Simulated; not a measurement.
## Single-point calculation, with input and output: CH2BFO

System: CH2BFO.
Method: RKS wB97X-V/def2-TZVPP.

The geometry comes from this level: PBE0-D4/def2-TZVP.

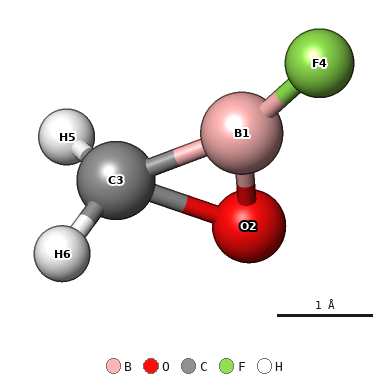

The input geometry (ball-and-stick view, seen at a tilt; atoms are numbered from 1 in the order of the input).

Input file:
```yaml
crystal:
  periodic: [false, false, false]
  atoms:
    - {symbol: B, position_ang: [-0.541575, -0.588015, 0.377295]}
    - {symbol: O, position_ang: [-1.112418, -0.215183, -0.757719]}
    - {symbol: C, position_ang: [-0.845207, 0.877807, 0.279578]}
    - {symbol: F, position_ang: [-0.103647, -1.690253, 0.923085]}
    - {symbol: H, position_ang: [-0.118404, 1.604711, -0.071004]}
    - {symbol: H, position_ang: [-1.764790, 1.312015, 0.660844]}
basis:
  gaussian: {orbitals: def2-TZVPP}
hamiltonian: {xc: {name: wB97X-V}}
```

Hardware: 4 threads of Arm Neoverse V1, 23 GiB of memory available, shared host.

Run as:
```bash
dft run in.yaml --threads 4 --pin off --events-out ev --progress --plain --max-ram 9574MiB
```

Output:
```
Functional definition: wB97X-V
  name "wB97X-V"
  cite "Mardirossian & Head-Gordon, Phys. Chem. Chem. Phys. 16, 9904 (2014) doi:10.1039/C3CP54374A"
  cite "Becke, J. Chem. Phys. 107, 8554 (1997) doi:10.1063/1.475007"
  cite "Vydrov & Van Voorhis, J. Chem. Phys. 133, 244103 (2010) doi:10.1063/1.3521275"
  parameter omega = 0.3/bohr
  parameter cx = 0.167
  parameter cx1 = 0.603
  parameter cx2 = 1.194
  parameter css0 = 0.556
  parameter css1 = -0.257
  parameter cos0 = 1.219
  parameter cos1 = -1.850
  parameter b = 6.0
  parameter c = 0.01
  exchange = spin_sum(e_x_unif_sr(omega)*poly(b97_u_x, 1 - cx, cx1, cx2)) + cx*exact_x_sr(omega) + exact_x_lr(omega)
  correlation = spin_sum(e_c_pw_same_spin*poly(b97_u_same, css0, css1))
      + integral(e_c_pw_opposite_spin*poly(b97_u_opposite, cos0, cos1)) + vv10(b, c)
774 factors; their error is unknown
181 factors; integrals over basis functions are off by at most 1.0e-5 eV
mean field evaluation 1: about -6507.9362 eV, gradient 4.6e1 eV
mean field evaluation 2: about -6507.7916 eV, gradient 5.0e1 eV
mean field evaluation 4: about -6511.5201 eV, gradient 2.3e0 eV
mean field evaluation 8: about -6511.5357 eV, gradient 3.8e-2 eV
mean field evaluation 16: about -6511.5381 eV, gradient 3.2e-5 eV
mean field -6511.53808784 eV, -239.2946110491 hartree, gradient 3.2e-5 eV, S^2 0.000000; 0 other end points of the search recorded, 0 dependent functions left out
reference -6511.53808612 eV, -239.2946109860 hartree; 15, 15 occupied and 137, 137 virtual orbitals, 774 factors
Total energy: -6511.53808612 eV, -239.2946109860 hartree
```

Key numbers:

```tsv
quantity	value
outcome	converged
total energy	−6511.5381 eV
SCF solution under orbital rotations	stable
wall time	2.6 s (CPU time 9.3 s)
peak memory	0.41 GiB
```
